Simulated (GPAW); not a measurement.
**SnS (puckered monolayer (GeS type)): G0W0 with GPAW, start to end**

How does a plane-wave GW calculation on SnS (puckered monolayer (GeS type)) run from the first input to the gap?

Program: GPAW 26.7.0. Level of theory: LDA and many-body steps on it, plane waves. Results are calculated unless marked as measured.

**The experiments to reproduce.**

- Gap 1.95 eV: optical gap from PL peak centre (broad emission); micro-photoluminescence, 543 nm excitation; monolayer (ensemble of liquid phase exfoliated monolayers drop cast on SiO2) on SiO2 (“Anisotropic Third Harmonic Generation in Two-Dimensional Tin Sulfide”, 2024, arxiv:2405.17281).

## (1) Set-up

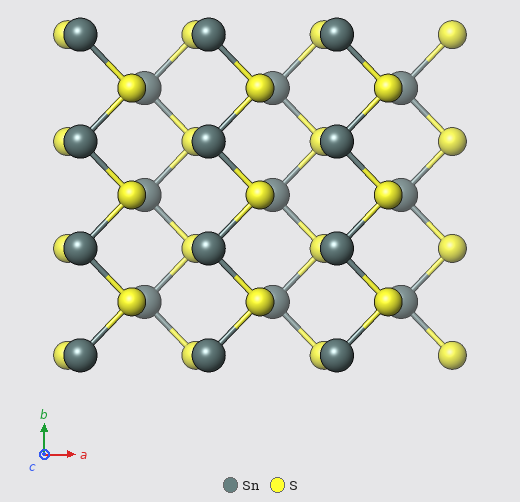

Start, viewed from above; tin teal, sulfur yellow. 3×3×1 cells are drawn. Some periodic images of atoms are drawn too.

The cell holds 4 atoms: 2 Sn and 2 S. Its edges and angles: a = 4.371 Å, b = 3.642 Å, c = 13.400 Å, α = 90.0°, β = 90.0°, γ = 90.0°. Vacuum lies along c.

The start is a generated structure, not a measured one.

## (2) Relaxation

This step: GPAW 26.7.0; DFT, LDA, plane waves, PAW.

Gaps follow bond lengths, so the structure is brought to rest first.

Input file run.py:

```python
import json
import numpy as np
from gpaw.mpi import world
from ase import Atoms
from ase.constraints import FixSymmetry
from ase.filters import FrechetCellFilter
from ase.optimize import BFGS
from gpaw import GPAW, PW, FermiDirac

atoms = Atoms(['Sn', 'S', 'Sn', 'S'],
    cell=[[4.3709538600, 0.0000000000, 0.0000000000],
      [0.0000000000, 3.6424615500, 0.0000000000],
      [0.0000000000, 0.0000000000, 13.4000000000]],
    scaled_positions=[[0.1000000000, 0.0000000000, 0.5906084963],
      [0.5000000000, 0.5000000000, 0.5761111368],
      [0.6000000000, 0.5000000000, 0.4093915037],
      [0.0000000000, 0.0000000000, 0.4238888632]],
    pbc=(True, True, False))
atoms.set_constraint(FixSymmetry(atoms))
atoms.calc = GPAW(mode=PW(550),
    xc='LDA',
    kpts={'size': (6, 8, 1), 'gamma': True},
    occupations=FermiDirac(0.02),
    convergence={'density': 1e-5},
    txt='relax.txt')
steps = []
opt = BFGS(FrechetCellFilter(atoms, mask=[1, 1, 0, 0, 0, 1]), logfile='bfgs.log')
opt.attach(lambda: steps.append([atoms.get_potential_energy(), atoms.cell[:], atoms.positions.copy(), atoms.get_forces()]))
converged = opt.run(fmax=0.03, steps=50)
res = {'converged': bool(converged), 'steps': steps, 'cell': atoms.cell[:], 'frac': atoms.get_scaled_positions()}

if world.rank == 0:
    with open('result.json', 'w') as f:
        json.dump(res, f, default=lambda x: x.tolist())
```

Launch:

```sh
$ mpirun -n 4 gpaw python run.py
```

Numbers of over 12 decimals in the logs are rounded to 6 here.

What it wrote:

```text
Step     Time          Energy          fmax
BFGS:    0       -19.209325        3.398305
BFGS:    1       -19.682612        2.083841
BFGS:    2       -20.046394        0.664425
[...]
BFGS:   19       -20.191998        0.067298
BFGS:   20       -20.192570        0.015229
```

Wall time 5.5 min (4 MPI ranks of Arm Neoverse V1, shared host); peak memory 1.3 GiB.

The steps of the relaxation:

```tsv
step	energy less that of the first step (eV)	largest force (eV/Å)
1	0.0000	3.3983
2	-0.4733	2.0836
3	-0.8371	0.6638
4	-0.8909	0.1908
5	-0.8984	0.0957
6	-0.9015	0.1243
7	-0.9097	0.1643
8	-0.9217	0.1734
9	-0.9356	0.1465
10	-0.9441	0.0411
11	-0.9478	0.1072
12	-0.9511	0.1417
13	-0.9569	0.1860
14	-0.9625	0.1852
15	-0.9660	0.1559
16	-0.9680	0.1478
17	-0.9705	0.1444
18	-0.9741	0.1518
19	-0.9791	0.1362
20	-0.9827	0.0675
21	-0.9832	0.0154
```

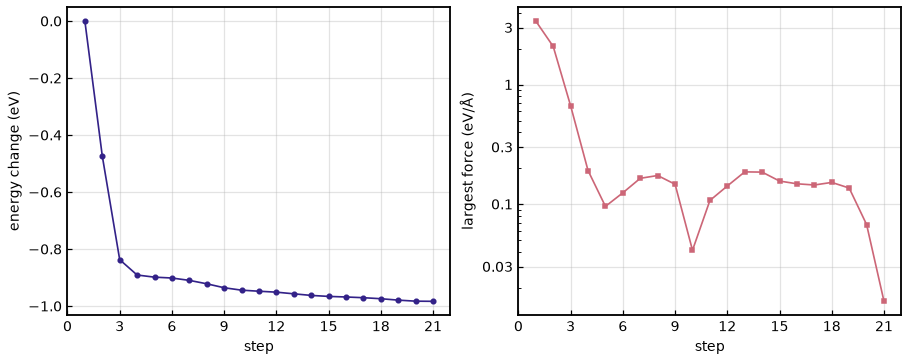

Energy and largest force along the relaxation.

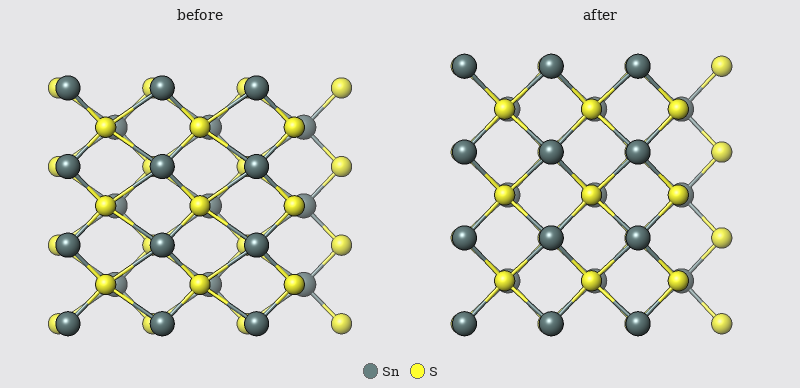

Before and after, at one scale.

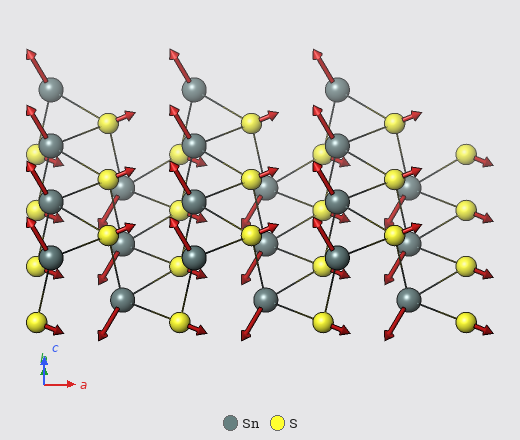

Displacements in the relaxation, exaggerated; the longest in the cell stands for 0.27 Å. 3×3×1 cells are drawn. Some periodic images of atoms are drawn too.

The atoms that moved most (Å):

```tsv
atom	dx	dy	dz	length
Sn1	-0.127	0.000	0.242	0.273
Sn3	-0.127	0.000	-0.242	0.273
S4	0.127	0.000	-0.058	0.139
S2	0.127	0.000	0.058	0.139
```

The relaxed structure:

```xyz
4
Lattice="4.0237 0.0000 0.0000 0.0000 3.9775 0.0000 0.0000 0.0000 13.4000" Properties=species:S:1:pos:R:3
Sn    0.2757    0.0000    8.1564
S     2.1384    1.9888    7.7783
Sn    2.2876    1.9888    5.2436
S     0.1266    0.0000    5.6217
```

## (3) Ground state

The ground-state density comes first.

Input file run.py:

```python
import json
import numpy as np
from gpaw.mpi import world
from ase import Atoms
from gpaw import GPAW, PW, FermiDirac

atoms = Atoms(['Sn', 'S', 'Sn', 'S'],
    cell=[[4.0237193225, 0.0000000000, 0.0000000000],
      [0.0000000000, 3.9775485263, 0.0000000000],
      [0.0000000000, 0.0000000000, 13.4000000000]],
    scaled_positions=[[0.0685198236, 0.0000000000, 0.6086853324],
      [0.5314552549, 0.5000000000, 0.5804678746],
      [0.5685198236, 0.5000000000, 0.3913146676],
      [0.0314552549, 0.0000000000, 0.4195321254]],
    pbc=(True, True, False))
calc = GPAW(mode=PW(450),
    xc='LDA',
    kpts={'size': (8, 8, 1), 'gamma': True},
    occupations=FermiDirac(0.001),
    nbands=-8,
    convergence={'density': 1e-6, 'bands': -3},
    maxiter=100,
    txt='gs.txt')
atoms.calc = calc
res = {'energy': atoms.get_potential_energy()}
kpts = calc.get_ibz_k_points()
res['kpts'] = kpts
res['eigenvalues'] = [calc.get_eigenvalues(kpt=k) for k in range(len(kpts))]
res['n_electrons'] = calc.get_number_of_electrons()
calc.write('gs.gpw')

if world.rank == 0:
    with open('result.json', 'w') as f:
        json.dump(res, f, default=lambda x: x.tolist())
```

Launch:

```sh
$ mpirun -n 4 gpaw python run.py
```

What it wrote:

```text
__  _  _
 | _ |_)|_||  |
 |__||  | ||/\| - 26.7.0

Input parameters:
  mode=PW(ecut=450.000000),
  convergence={'density': 1e-06, 'bands': -3},
  kpts=MonkhorstPack(size=(8, 8, 1), gamma=True),
  maxiter=100,
  nbands=-8,
  occupations=Occupations(name='fermi-dirac', width=0.001, fixmagmom=False),
  xc=XC(name='LDA')
  [... matrices ...]
Diagonalizing LCAO Hamiltonian
Converting LCAO to pw mode
   .---------.
  /|         |
 * |         |
 | |         |
 | |         |
 | |         |
 | |         |
 | |         |
 |Sn   S     |
 | |         |
 | |         |
 S |    Sn   |
 | |         |
 | |         |
 | |         |
 | |         |
 | .---------.
 |/         /
 *---------*

Atoms  # Å, Bohr magnetons
|   | symbol |        x |        y |        z |    initial magnetic moments |
| 0 |     Sn | 0.275705 | 0.000000 | 8.156383 | ( 0.0000,  0.0000,  0.0000) |
| 1 |      S | 2.138427 | 1.988774 | 7.778270 | ( 0.0000,  0.0000,  0.0000) |
| 2 |     Sn | 2.287564 | 1.988774 | 5.243617 | ( 0.0000,  0.0000,  0.0000) |
| 3 |      S | 0.126567 | 0.000000 | 5.621730 | ( 0.0000,  0.0000,  0.0000) |

Unit cell  # Å
| periodic |        x |        y |         z |   lengths |    angles |
|      yes | 4.023719 | 0.000000 |  0.000000 |  4.023719 | 90.000000 |
|      yes | 0.000000 | 3.977549 |  0.000000 |  3.977549 | 90.000000 |
|       no | 0.000000 | 0.000000 | 13.400000 | 13.400000 | 90.000000 |

Number of symmetries: 2
Symmetry operations  # r_c * U_cc + t_c -> r_c
|   | kind |            matrix            |
| 0 |  E   |  1, 0, 0,  0, 1, 0,  0, 0, 1 |
| 1 |  σ   |  1, 0, 0,  0,-1, 0,  0, 0, 1 |

BZ-sampling:
  Number of BZ points: 64
  Number of IBZ points: 25

  Monkhorst-Pack size: [8, 8, 1]
  Monkhorst-Pack shift: [0.0625, 0.0625, 0.0]

K-points  # in reciprocal-cell coordinates
|     |                                coordinates |     weight |
|   0 | (  0.00000000,   0.00000000,   0.00000000) | 0.01562500 |
|   1 | (  0.00000000,   0.12500000,   0.00000000) | 0.03125000 |
|   2 | (  0.00000000,   0.25000000,   0.00000000) | 0.03125000 |
|   3 | (  0.00000000,   0.37500000,   0.00000000) | 0.03125000 |
|   4 | (  0.00000000,   0.50000000,   0.00000000) | 0.01562500 |
|   5 | (  0.12500000,   0.00000000,   0.00000000) | 0.03125000 |
|   6 | (  0.12500000,   0.12500000,   0.00000000) | 0.06250000 |
|   7 | (  0.12500000,   0.25000000,   0.00000000) | 0.06250000 |
|   8 | (  0.12500000,   0.37500000,   0.00000000) | 0.06250000 |
|   9 | (  0.12500000,   0.50000000,   0.00000000) | 0.03125000 |
| ... |                                            |            |
|  24 | (  0.50000000,   0.50000000,   0.00000000) | 0.01562500 |

Plane wave coefficients: 4676
Cutoff: 450.000000 eV

Spin-components: 1 (collinear spins)
Bands:           28
Projectors:      22
Spin-degeneracy: 2
Datatype:        complex128

  Storage: CPU
  Wave functions: 51_464_000 bytes (12_866_000 per core)
  Projectors: 44_112_000 bytes (11_028_000 per core)
  [... matrices ...]
Parallelization:
  kpt:    4
  domain: 1
  band:   1

Density:
  Valence electrons: 40.0
  Components: 1
  Grid points: [20 20 70]
  Charge: 0.0  # |e|

Potential:
  Grid points: [20 20 70]

species:
  Sn:
    name:    Tin
    Z:       50.0
    valence: 14
    core:    36
    charge:  0.0  # [|e|]
    compensation charges:
      type: gauss
      rc: 0.38  # [Å]
      lmax: 2
    cutoffs:
      filter: 2.23  # [Å]
      core: 2.35  # [Å]
    projectors
    | kind |    occ | energy [eV] | rcut [Å] |
    |   5s |  2.000 |     -10.799 |    1.201 |
    |   5p |  2.000 |      -3.869 |    1.270 |
    |   4d | 10.000 |     -25.910 |    1.185 |
    |    s |        |      16.413 |    1.201 |
    |    p |        |      23.342 |    1.270 |
    |    d |        |       1.302 |    1.185 |

    Using partial waves for Sn as LCAO basis

  S:
    name:    Sulfur
    Z:       16.0
    valence: 6
    core:    10
    charge:  0.0  # [|e|]
    compensation charges:
      type: gauss
      rc: 0.24  # [Å]
      lmax: 2
    cutoffs:
      filter: 1.77  # [Å]
      core: 1.66  # [Å]
    projectors
    | kind |    occ | energy [eV] | rcut [Å] |
    |   3s |  2.000 |     -17.278 |    0.974 |
    |   3p |  4.000 |      -7.106 |    0.979 |
    |    s |        |       9.933 |    0.974 |
    |    p |        |      20.105 |    0.979 |
    |    d |        |       0.000 |    0.900 |

    Using partial waves for S as LCAO basis

Reference energy: -357380.341509  # eV

eigensolver:
  PPCG
  Converge bands: -3
  niter=2

density mixing:
  MSR1-Mixer
  Pratt-step length: 0.05
  Maximum mixing coefficient: 0.75
  Old densities: 10
  SVD Regularization: 0.005
  Good broyden scale: 1.0
  Trust region scale: 1.0
  Backstep threshold: 4.0
  History deletion threshold: 6.0
  Fourier metric: weight=20.0, sigma=0.015

occupation numbers:
  Fermi-Dirac:
    width: 0.0010  # eV

poisson solver:
  ecut: 3600.000000  # eV

xc functional:
  name: None

Initialization done in: 1.099 s

convergence criteria:
- Maximum integral of absolute [dens]ity change: 1e-06 electrons / valence electron
- Maximum [total energy] change in last 3 cyles: 0.0005 eV / valence electron
- Maximum integral of absolute [eigenst]ate change: 4e-08 eV^2 / valence electron
maximum number of iterations: 100

SCF iterations
|iter     |     time |      energy | eigst |  dens |
|iter:   1|  |  -20.727114 | +0.62 |       |
|iter:   2|  |  -20.596956 | -0.52 | -1.22 |
|iter:   3|  |  -20.116839 | -1.11 | -1.27 |
|iter:   4|  |  -20.104611 | -2.07 | -1.77 |
|iter:   5|  |  -20.100880c| -2.43 | -2.20 |
|iter:   6|  |  -20.100336c| -3.55 | -2.55 |
|iter:   7|  |  -20.100352c| -4.91 | -3.39 |
|iter:   8|  |  -20.100353c| -6.00 | -3.93 |
|iter:   9|  |  -20.100353c| -6.79 | -4.52 |
|iter:  10|  |  -20.100353c| -7.45c| -5.14 |
|iter:  11|  |  -20.100353c| -7.64c| -5.17 |
|iter:  12|  |  -20.100353c| -8.02c| -5.77 |
|iter:  13|  |  -20.100353c| -8.63c| -6.23c|

Converged in 13 steps
SCF loop duration: 14.208 s (1.093 s/step)
Energy contributions relative to reference atoms: (reference = -357380.341509)
  [... matrices ...]
Energy contributions:
  Kinetic:          25.237355
  Coulomb:         -25.263902
  Zero:              0.079288
  External:          0.000000
  Xc:              -20.153094
  Entropy:          -0.000000
  Spinorbit:         0.000000
  ----------------------------
  Free energy:     -20.100353
  Extrapolated:    -20.100353

dipole moment: (-20.332411, -26.320626, 0.000018)  # |e|*Ang

Fermi level: 0.326
Eigenvalues  # (at kpt = [0.000, 0.000, 0.000])
| band index |      eig [eV] | occ [0-2] |
|          0 |       -20.984 |     2.000 |
|        ... |               |           |
|         12 |        -6.667 |     2.000 |
|         13 |        -4.315 |     2.000 |
|         14 |        -4.072 |     2.000 |
|         15 |        -3.585 |     2.000 |
|         16 |        -3.546 |     2.000 |
|         17 |        -2.041 |     2.000 |
|         18 |        -2.031 |     2.000 |
|         19 |        -0.074 |     2.000 |
|         20 |         1.155 |     0.000 |
|         21 |         3.475 |     0.000 |
|         22 |         3.503 |     0.000 |
|         23 |         4.554 |     0.000 |
|         24 |         4.784 |     0.000 |
|         25 |         5.369 |     0.000 |
|         26 |         5.759 |     0.000 |
|         27 |         6.048 |     0.000 |

Gap: 1.167 eV
Transition (v -> c):
  (s=0, k=15, n=19, [0.38, 0.00, 0.00]) -> (s=0, k=0, n=20, [0.00, 0.00, 0.00])
Direct/indirect transitions are different
Direct gap: 1.228 eV
Transition at: (s=0, k=0, n=19, [0.00, 0.00, 0.00])
vacuum-level: 4.617  # V
# Writing to gs.gpw (mode='')
  [... matrices ...]
```

The job ended after 17 s (4 MPI ranks; peak memory 0.82 GiB; 68 s of CPU time).

This step gave:

* total energy: -20.10 eV
* gap: 1.167 eV
* k of the valence top: 0.375, 0, 0
* k of the conduction bottom: 0, 0, 0
* least direct gap: 1.228 eV

The gap is indirect, with the least direct gap 0.06 eV higher.

## (4) Empty states on the mesh, 6×6×1 mesh, 358 bands

The sums over transitions need many empty states on a uniform mesh; this step solves for them.

Input file run.py:

```python
import json
import numpy as np
from gpaw.mpi import world
from gpaw import GPAW

calc = GPAW('gs.gpw').fixed_density(kpts={'size': (6, 6, 1), 'gamma': True},
    parallel={'domain': 1, 'band': 1},
    txt='nscf.txt')
calc.diagonalize_full_hamiltonian(nbands=358)
calc.write('full.gpw', mode='all')
res = {}
kpts = calc.get_ibz_k_points()
res['kpts'] = kpts
res['eigenvalues'] = [calc.get_eigenvalues(kpt=k) for k in range(len(kpts))]
res['n_electrons'] = calc.get_number_of_electrons()

if world.rank == 0:
    with open('result.json', 'w') as f:
        json.dump(res, f, default=lambda x: x.tolist())
```

Launch:

```sh
$ mpirun -n 4 gpaw python run.py
```

What it wrote:

```text
Diagonalizing LCAO Hamiltonian
Converting LCAO to pw mode
convergence criteria:
- Maximum integral of absolute [eigenst]ate change: 4e-08 eV^2 / valence electron
maximum number of iterations: 100

SCF iterations
|iter     |     time |      energy | eigst |  dens |
|iter:   1|  |             | +0.64 |       |
|iter:   2|  |             | -0.39 |       |
|iter:   3|  |             | -1.00 |       |
[...]
|iter:  10|  |             | -6.31 |       |
|iter:  11|  |             | -6.95 |       |
|iter:  12|  |             | -7.53c|       |
SCF steps: 12
  __  _  _
 | _ |_)|_||  |
 |__||  | ||/\| - 26.7.0

Input parameters:
  mode=PW(ecut=450.000000),
  convergence={'density': 1e-06, 'bands': -3},
  gpts=array([20, 20, 70]),
  kpts=MonkhorstPack(size=(6, 6, 1), gamma=True),
  maxiter=100,
  nbands=28,
  occupations=Occupations(name='fermi-dirac', width=0.001, fixmagmom=False),
  parallel={'domain': 1, 'band': 1},
  xc=XC(name='LDA')
Matrix size: 4638x4638
# Writing to full.gpw (mode='all')
  [... matrices ...]

timing:  # [seconds]
  Total: 396.007  # ━━━━━━━━━━━━━━━━━━━━━━━━━━━━━━━━━━━━━━━━━━━━━━━━━━━━━━━━━
```

Elapsed: 6.8 min, on 4 MPI ranks; peak memory 8 GiB; 27 min of CPU time.

Numbers from this step:

```yaml
gap: 1.228 eV
k_of_the_valence_top: 0, 0, 0
k_of_the_conduction_bottom: 0, 0, 0
least_direct_gap: 1.228 eV
k_points_computed: 16
lowest_point_of_the_top_converged_band_above_the_valence_top: 75.2807 eV
```

On this mesh the gap is 1.228 eV. The earlier step found 1.167 eV, so this mesh misses an edge.

[end of part 1 of 2]

[Paths, hosts, dates, memory and timing lines, banners, echoed tables and standing remarks are left out of the program output.]

[Logs are printed without paths, hosts, clocks, repeated set-up lines and the standing remarks that a program may print on its own settings, such as how far it seeks lower states.]

[Runs of the session that timed out or met a known fault of the program may be left out.]

[Hosts, paths, dates, database ids (printed as entryN), source tags and the programs' standing remarks are cut or masked in the printed files.]
